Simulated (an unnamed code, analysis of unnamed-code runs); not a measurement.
## The vacancy V_N in BN (F-43m) at charge +1

Aim: the structure, spin and electronic states of V_N in BN (F-43m) with charge +1. The model is a cell of 216 host atoms with 1 N taken out.

Main program and level: unnamed code; plane-wave PAW DFT, LDA; relaxation and single points of a defect supercell at fixed charge in a uniform background.

## 1. The structure

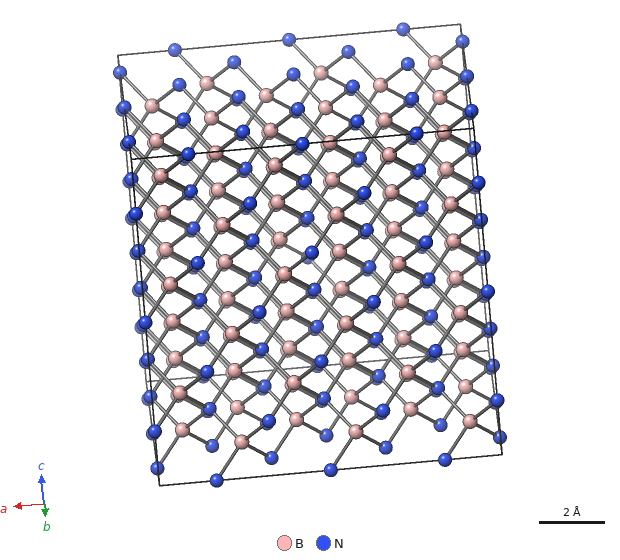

The starting structure, seen from a free direction (boron pink, nitrogen blue). Some periodic images of atoms are drawn too.

The cell holds 215 atoms: 108 B and 107 N. Its edges and angles: a = 10.742 Å, b = 10.742 Å, c = 10.742 Å, α = 90.0°, β = 90.0°, γ = 90.0°. It derives from BN (space group F-43m). Nearest the centre at fractional (0.417, 0.417, 0.583): B115 at 1.55 Å, B107 at 1.55 Å, B106 at 1.55 Å, B112 at 1.55 Å, N117 at 2.53 Å, N118 at 2.53 Å, N47 at 2.53 Å, N94 at 2.53 Å. The cell carries charge +1.

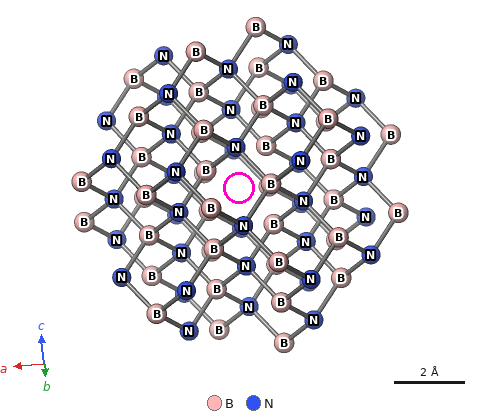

The atoms within 5 Å of the centre. A ring marks the centre wherever it is empty.

Screening for the image-charge correction: ε∞ = 4.61, ε0 = 6.79, computed on the host (DFPT, PBEsol, on the LDA cell), and a cell off the functional's own equilibrium shifts the ionic part.

The cell's shortest repeat is 10.7 Å.

## 2. Relaxing the atoms, LDA

Each atom starts 0.05 Å or so off its site in a random direction: a symmetric start keeps its symmetry, and would miss off-centre moves and Jahn–Teller distortions. Forces are taken at the zone centre alone. The cell holds 1 electron fewer than the neutral one, with a uniform background that keeps it neutral on the whole.

qp1.relax_smeared/input.yaml reads:

```yaml
crystal:
  lattice:
    - [3.58056139, 0.0, 0.0]
    - [0.0, 0.0, -3.58056139]
    - [0.0, 3.58056139, 0.0]
  atoms:
    - { symbol: B, position: [0.0, 0.0, 0.0] }
    - { symbol: B, position: [0.0, 0.5, 0.5] }
    - { symbol: B, position: [0.5, 0.0, 0.5] }
    - { symbol: B, position: [0.5, 0.5, 0.0] }
    - { symbol: "N", position: [0.25, 0.25, 0.75] }
    - { symbol: "N", position: [0.25, 0.75, 0.25] }
    - { symbol: "N", position: [0.75, 0.25, 0.25] }
    - { symbol: "N", position: [0.75, 0.75, 0.75] }
  supercell: [3, 3, 3]
  defects: [{ vacancy: 108 }]
total_charge: 1
basis:
  ecutwfc: 420
  xc_grid: 2
hamiltonian:
  xc: lda
kpoints:
  mp_grid: { grid: [1, 1, 1] }
scf:
  occupations: { method: fermi_dirac, width: 0.01 }
  max_iter: 80
output:
  forces: true
  charged_corrections: { epsilon: 4.61, static_epsilon: 6.79 }
relax:
  f_tol: 0.01
  max_steps: 80
  random_displacement: { amplitude: 0.05, seed: 7965 }
checkpoint:
  write: "../qp1.relax_smeared.run"
  compress: false
  write_wavefunctions: true
  write_every: 100000
```

Launch:

```sh
$ dft run input.yaml --threads 12 --pin off --max-ram 56524MiB --backend cuda --events-out ev --progress --plain --runs-dir out
```

Numbers of over 12 decimals in the logs are rounded to 6 here.

Log:

```text
[... repeated set-up lines and file paths are left out, and long positions are rounded to six places ...]
Engine: dft, aarch64-unknown-linux-gnu
Pseudopotentials: kind: paw
Pseudopotential: B, paw, valence charge 3, recommended cutoff 420 eV (normal), B.paw
Pseudopotential: N, paw, valence charge 5, recommended cutoff 420 eV (normal), N.paw
Functional definition: SPW92
  exchange = slater_x
  correlation = pw_c
[...]
Crystal: 215 atoms, lattice volume = 1239.416 Å³
Basis set: ecut = 420 eV, 24207 PW (Γ), exchange–correlation on 144×144×144 points (8 copies of the dense FFT grid, shifted against one another)
Bands: 644, of which v1, the nominal top of the filled ones, is band 429 counted from 1 (428 counted from 0)
Symmetry: 1 space group operations
k-points: 1
Non-local potential: B, projectors of the file, l = 0: 2, l = 1: 2, l = 2: 1
Non-local potential: N, projectors of the file, l = 0: 2, l = 1: 2, l = 2: 1
PAW form: soft (Blöchl's): semilocal exchange-correlation on the pseudo side does not see the compensation charge
PAW frozen core: B, regenerated for the run's functional, and the local potential with it (the file was generated under x = pbe(κ = 0.804, μ = 0.219515), c = pbe(β = 0.066725))
PAW frozen core: N, regenerated for the run's functional, and the local potential with it (the file was generated under x = pbe(κ = 0.804, μ = 0.219515), c = pbe(β = 0.066725))
PAW one-centre angular grid: B, 110 points (default); XC on 64 Gauss nodes
PAW one-centre angular grid: N, 110 points (default); XC on 64 Gauss nodes
Initial density: superposition of atomic densities (neutral atoms scaled as one to the charged cell's electrons: chi_scale 0, normalization atom), corrected by the library's trained network
Initial wavefunctions: pseudopotential atomic-orbital guess
[...]
Functional: x = slater, c = lda
SCF iter   1: F=—  HF=-56481.281241 eV  |F-HF|=—  |Δ(HF+E_count)|=         —  Δρ=7.25e-3  dr2=8.41e-1  ethr=1.77e-3  ⟨swp⟩=6.0  Hψ=2635  notcnv=0  defer=203
preconditioner: auto → Resta (q_TF=auto, 2.566 Å⁻¹)  ε∞=4.1  [insulator: Δε(μ)=3.578 eV  Ē_g=17.670 eV  σ=0.010 eV  W_gap=1.00  n_scr=364 (ndim 8)  ℏωp=30.9 eV  f_vac=0.000  D(μ)=0.00/eV (n_scr^D=0)  ε∞_Penn≈4.1]
SCF iter   2: F=—  HF=-56481.072905 eV  |F-HF|=—  |Δ(HF+E_count)|=   2.08e-1  Δρ=3.30e-3  dr2=1.32e-1  ethr=9.80e-5  ⟨swp⟩=3.0  Hψ=766  notcnv=0  defer=209
[...]
SCF iter   6: F=-56481.030002 eV  HF=-56481.030004 eV  |F-HF|=1.52e-6  |Δ(HF+E_count)|=   5.62e-8  Δρ=1.40e-5  dr2=1.88e-6  ethr=2.91e-10  ⟨swp⟩=4.0  Hψ=1556  notcnv=0
SCF 1 converged in 6 iterations: F = -56481.030002 eV  dr2 = 1.88e-6
  greatest PAW one-centre occupation: 0.788 electrons in one spin orbital (limit 2), on the N atom at site 38 (counted from 0), in its partial waves of l = 0
relax step   1: F+E_penalty+E_count = -56481.03000246 eV  Δ(F+E_penalty+E_count) = +0.000e0 eV  max|allowed force component| = 3.699e0 eV/Å  Δτ_max = 0.0000 Å  (6 SCF iters, dr2 threshold 2.50e-6 eV, accepted)
[... the SCF cycles and remarks between the steps are left out from here to the last step ...]
relax step   2: F+E_penalty+E_count = -56488.94145959 eV  Δ(F+E_penalty+E_count) = -7.911e0 eV  max|allowed force component| = 1.847e0 eV/Å  Δτ_max = 0.0750 Å  (6 SCF iters, dr2 threshold 1.00e-4 eV, accepted)
relax step   3: F+E_penalty+E_count = -56491.48325126 eV  Δ(F+E_penalty+E_count) = -2.542e0 eV  max|allowed force component| = 6.232e-2 eV/Å  Δτ_max = 0.0526 Å  (5 SCF iters, dr2 threshold 1.00e-4 eV, accepted)
relax step   4: F+E_penalty+E_count = -56491.48325261 eV  Δ(F+E_penalty+E_count) = -1.350e-6 eV  max|allowed force component| = 6.217e-2 eV/Å  Δτ_max = 0.0000 Å  (4 SCF iters, accepted)
relax step   5: F+E_penalty+E_count = -56491.48500721 eV  Δ(F+E_penalty+E_count) = -1.755e-3 eV  max|allowed force component| = 3.068e-3 eV/Å  Δτ_max = 0.0072 Å  (5 SCF iters, dr2 threshold 2.42e-7 eV, accepted)
[...]
SCF 6 converged in 2 iterations: F = -56491.485007 eV  dr2 = 8.54e-9
relax step   6: F+E_penalty+E_count = -56491.48500722 eV  Δ(F+E_penalty+E_count) = -8.149e-9 eV  max|allowed force component| = 3.063e-3 eV/Å  Δτ_max = 0.0000 Å  (2 SCF iters, accepted)
[...]
SCF converged after 2 iterations
[...]
- { symbol: N, position: [0.916506, 0.083392, 0.416849] }
    - { symbol: N, position: [0.916422, 0.250034, 0.583459] }
    - { symbol: B, position: [0.666351, -1.1126994986276867e-5, 0.666763] }
    - { symbol: B, position: [0.666322, 0.166737, 0.833359] }
    - { symbol: B, position: [0.833056, 3.646998960384045e-6, 0.833502] }
    - { symbol: B, position: [0.833070, 0.166707, 0.666763] }
    - { symbol: N, position: [0.749616, 0.083442, 0.916652] }
    - { symbol: N, position: [0.749355, 0.250249, 0.749845] }
    - { symbol: N, position: [0.916340, 0.083393, 0.750069] }
    - { symbol: N, position: [0.916340, 0.250025, 0.916701] }
    - { symbol: B, position: [0.666350, 0.333332, 0.000105] }
    - { symbol: B, position: [0.666349, 0.499943, 0.166815] }
    - { symbol: B, position: [0.833152, 0.333173, 0.166729] }
    - { symbol: B, position: [0.833152, 0.500100, 0.000189] }
    - { symbol: N, position: [0.749521, 0.416615, 0.250359] }
    - { symbol: N, position: [0.749666, 0.583246, 0.083541] }
    - { symbol: N, position: [0.916419, 0.416634, 0.083457] }
    - { symbol: N, position: [0.916340, 0.583245, 0.250215] }
    - { symbol: B, position: [0.667030, 0.332605, 0.332852] }
    - { symbol: B, position: [0.666730, 0.499698, 0.500395] }
    - { symbol: B, position: [0.833313, 0.333289, 0.500112] }
    - { symbol: B, position: [0.833070, 0.499940, 0.333532] }
    - { symbol: N, position: [0.749648, 0.416635, 0.583460] }
    - { symbol: N, position: [0.749358, 0.583023, 0.417072] }
    - { symbol: N, position: [0.916422, 0.416635, 0.416859] }
    - { symbol: N, position: [0.916423, 0.583237, 0.583459] }
    - { symbol: B, position: [0.666729, 0.333572, 0.666523] }
    - { symbol: B, position: [0.667032, 0.500674, 0.834066] }
    - { symbol: B, position: [0.833069, 0.333332, 0.833385] }
    - { symbol: B, position: [0.833313, 0.499983, 0.666805] }
    - { symbol: N, position: [0.749520, 0.416657, 0.916555] }
    - { symbol: N, position: [0.749650, 0.583275, 0.750096] }
    - { symbol: N, position: [0.916422, 0.416636, 0.750060] }
    - { symbol: N, position: [0.916505, 0.583246, 0.916703] }
    - { symbol: B, position: [0.666608, 0.666821, 0.000377] }
    - { symbol: B, position: [0.666467, 0.833268, 0.166826] }
    - { symbol: B, position: [0.833055, 0.666680, 0.166827] }
    - { symbol: B, position: [0.833154, 0.833367, 0.000190] }
    - { symbol: N, position: [0.749615, 0.749828, 0.250264] }
    - { symbol: N, position: [0.749709, 0.916636, 0.083459] }
    - { symbol: N, position: [0.916421, 0.749923, 0.083460] }
    - { symbol: N, position: [0.916424, 0.916634, 0.250172] }
    - { symbol: B, position: [0.666320, 0.666534, 0.333560] }
    - { symbol: B, position: [0.666351, 0.833280, 0.500153] }
    - { symbol: B, position: [0.833070, 0.666563, 0.500154] }
    - { symbol: B, position: [0.833056, 0.833266, 0.333413] }
    - { symbol: N, position: [0.749522, 0.749734, 0.583479] }
    - { symbol: N, position: [0.749668, 0.916553, 0.416847] }
    - { symbol: N, position: [0.916341, 0.749878, 0.416848] }
    - { symbol: N, position: [0.916421, 0.916637, 0.583460] }
    - { symbol: B, position: [0.667031, 0.667242, 0.667490] }
    - { symbol: B, position: [0.666607, 0.833552, 0.833643] }
    - { symbol: B, position: [0.833343, 0.666822, 0.833645] }
    - { symbol: B, position: [0.833153, 0.833367, 0.666922] }
    - { symbol: N, position: [0.749754, 0.749968, 0.916790] }
    - { symbol: N, position: [0.749666, 0.916719, 0.750069] }
    - { symbol: N, position: [0.916505, 0.749880, 0.750069] }
    - { symbol: N, position: [0.916422, 0.916636, 0.916746] }
```

Wall time 6.3 s (1 × NVIDIA GB200 with 12 threads of Arm Neoverse V2, shared host); peak memory 1.6 GiB.

Step by step:

```
step  energy less that of the first step (eV)  largest force component (eV/Å)
   1                                   0.0000                          3.6991
   2                                  -7.9115                          1.8467
   3                                 -10.4532                          0.0623
   4                                 -10.4533                          0.0622
   5                                 -10.4550                          0.0031
   6                                 -10.4550                          0.0031
```

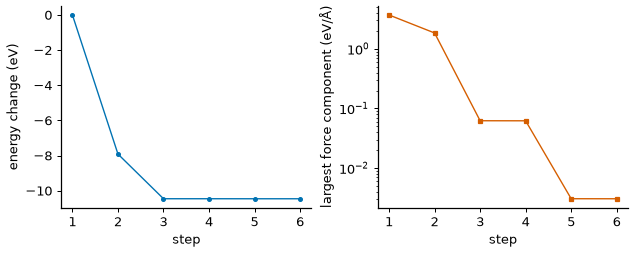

Energy and largest force along the relaxation.

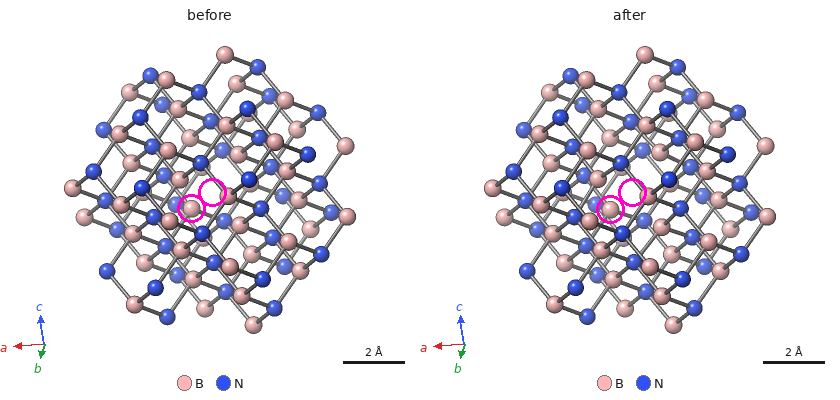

Before and after: the atoms that start within 5 Å of the centre. B107, which moves most, is ringed if it is among them. A ring with no atom in it marks the empty centre.

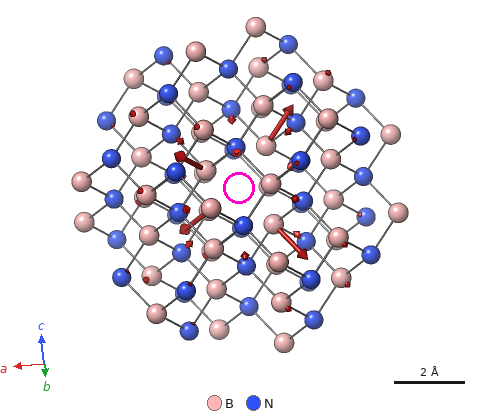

Displacements in the relaxation from the typed sites near the centre, exaggerated, the mean shift taken out; the longest in the cell stands for 0.09 Å. A ring marks the centre wherever it is empty.

The atoms that moved most (Å, from the sites as typed, ahead of the random displacement, the mean shift of all atoms taken out):

```
atom      dx      dy      dz  length
B107   0.053  -0.053   0.053   0.091
B115   0.053   0.053  -0.053   0.091
B112  -0.053   0.053   0.053   0.091
B106  -0.053  -0.053  -0.053   0.091
N118  -0.014  -0.014   0.001   0.019
 N94   0.001  -0.014  -0.014   0.019
 N86  -0.001   0.014  -0.014   0.019
 N40   0.014   0.001   0.014   0.019
```

The largest force component ends at 0.0031 eV/Å, within the tolerance of 0.01 eV/Å. The energy fell by 10.46 eV, counted from the randomly displaced start.

The atoms nearest to the centre after the run:

```
atom  distance (Å)
B107         1.640
B115         1.641
B106         1.642
B112         1.644
N110         2.510
N111         2.511
 N88         2.511
N109         2.512
N118         2.512
 N86         2.512
N117         2.513
 N39         2.514
 N94         2.514
 N40         2.514
 N16         2.515
 N47         2.516
```

## 3. Single point

This run also reports how far each state near the gap is spread.

qp1.point/input.yaml reads:

```yaml
crystal:
  checkpoint: "../qp1.relax_smeared.run"
  host: checkpoint
total_charge: 1
basis:
  ecutwfc: 420
  xc_grid: 2
hamiltonian:
  xc: lda
kpoints:
  mp_grid: { grid: [1, 1, 1] }
scf:
  occupations: { method: fermi_dirac, width: 0.01 }
  max_iter: 80
output:
  forces: true
  eigenvalues: true
  charged_corrections:
    epsilon: 4.61
    static_epsilon: 6.79
    defect_position: [0.416667, 0.416667, 0.583333]
  eigenstates: { localisation: true }
  populations: true
  band_densities: [{ bands: [v1, v1] }, { bands: [c1, c1] }]
  write_density: true
  write_potential: true
  volumetric_format: npy
checkpoint:
  write: "../qp1.point.run"
  compress: false
  write_wavefunctions: false
  write_every: 100000
```

Log:

```text
Warning: the atoms were moved onto the symmetric positions of the space group found under crystal.symmetry.tolerance 1.0e-5 (fractional; no operation is sought that the atoms, as they stand in a round [...]
Warning: at least one further symmetry operation maps every atom of the structure, as the run holds it, onto an atom to within 2.85e-5 (fractional), and is not used: no operation is sought that the at [...]
[...]
SCF 1 converged in 7 iterations: F = -56491.485008 eV  dr2 = 1.09e-8
[...]
SCF converged after 7 iterations
[...]
spilling = 0.003436 (of n_electrons = 858.000000)
--- Band densities, each state counted as filled ---
[...]
```

Wall time 2.7 s (1 × NVIDIA GB200 with 12 threads); peak memory 1.4 GiB; 8.8 s of CPU time.

States next to the filling edge at the first k-point, on the run's own zero (eigenstates.tsv). The participation number counts the atoms that a state is spread over, of 215; bands count from 0.

```
spin  band  energy (eV)  occupation  participation  largest share on  share
both   423       10.452        2.00          116.1              N207   0.02
both   424       10.452        2.00          116.1              N125   0.03
both   425       11.120        2.00           14.2              B106   0.13
both   426       11.257        2.00          150.9               N15   0.01
both   427       11.257        2.00          151.4              N103   0.01
both   428       11.257        2.00          151.4              N165   0.01
both   429       15.630        0.00            5.9              B112   0.31
both   430       15.630        0.00            5.9              B115   0.37
both   431       15.630        0.00            5.2              B106   0.41
both   432       15.760        0.00          204.0               B90   0.01
both   433       15.760        0.00          204.0               B35   0.01
```

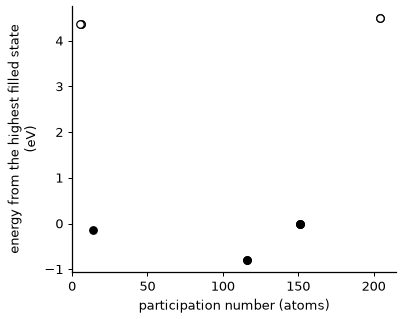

States next to the filling edge at the first k-point: energy against spread. Filled marks are occupied, open marks empty.

Under LDA at the zone centre alone, the highest filled state is spread over 151 of 215 atoms, and the lowest empty one, 4.37 eV above it, is spread over 6 of 215 atoms.

From the caveats of place-levels on the LDA run of this state at the zone centre alone, each cut to its opening words:

- charge +1: it parts from the run at its places by a charge that spreads by about 3.3 Å along one vector (1.9 Å or more is wide), by its potential at epsilon 4.61, taken [...]
- charge +1: its only k-point is the zone centre, where a defect's energies can be off by tenths of an eV or more

## 4. Summary of results

| Property | Result |
| --- | --- |
| charge | +1 |
| total moment | none, the run has no spin polarisation |
| energy gained in the first finished relaxation of this state as set up | 10.46 eV, from the randomly displaced start |
| largest displacement from the ideal sites | 0.09 Å |
| atoms nearest to the centre | B 1.64, B 1.64, B 1.64, B 1.64, N 2.51, N 2.51, N 2.51, N 2.51, N 2.51, N 2.51, N 2.51, N 2.51, N 2.51, N 2.51 Å |
| highest filled state at the first k-point | spread over 151 of 215 atoms |
| lowest empty state at the first k-point | 4.37 eV above it, spread over 6 of 215 atoms |

In words: At charge +1 the cell relaxes by 10.46 eV from its start (a figure that depends in part on that start) in its first finished relaxation; after the last one (LDA) atoms stand up to 0.09 Å from the ideal sites; at the first k-point the highest filled state is spread over 151 of 215 atoms and the lowest empty one lies 4.37 eV above it. place-levels (LDA) holds charge +1 at 0 μB, and puts (+2/+1) at -0.01 eV (with band filling) above the valence top, with a gap of 4.39 eV. The energy fell by 10.455 eV from the randomly displaced start; against the sites as typed, B107 ends farthest off, by 0.09 Å, once the mean shift is taken out. Against a neutral run at the same places, place-levels reads the difference in charge as wide (3.28 Å where it is widest against the cell, wide from 1.86 Å); the carrier so read can be that of either run. What this leaves open: LDA makes the gap too small and tends to spread out bound carriers.

[Logs are printed without paths, hosts, clocks, repeated set-up lines and the standing remarks that a program may print on its own settings, such as how far it seeks lower states.]

[Hosts, paths, dates, database ids (printed as entryN), source tags and the programs' standing remarks are cut or masked in the printed files.]

[A defect's name tells the site on which it was built; relaxed atoms can leave that site.]

[For some hosts the program warned that the k-mesh of the response run may be too coarse for force constants and the static dielectric constant; such warnings are not shown here.]
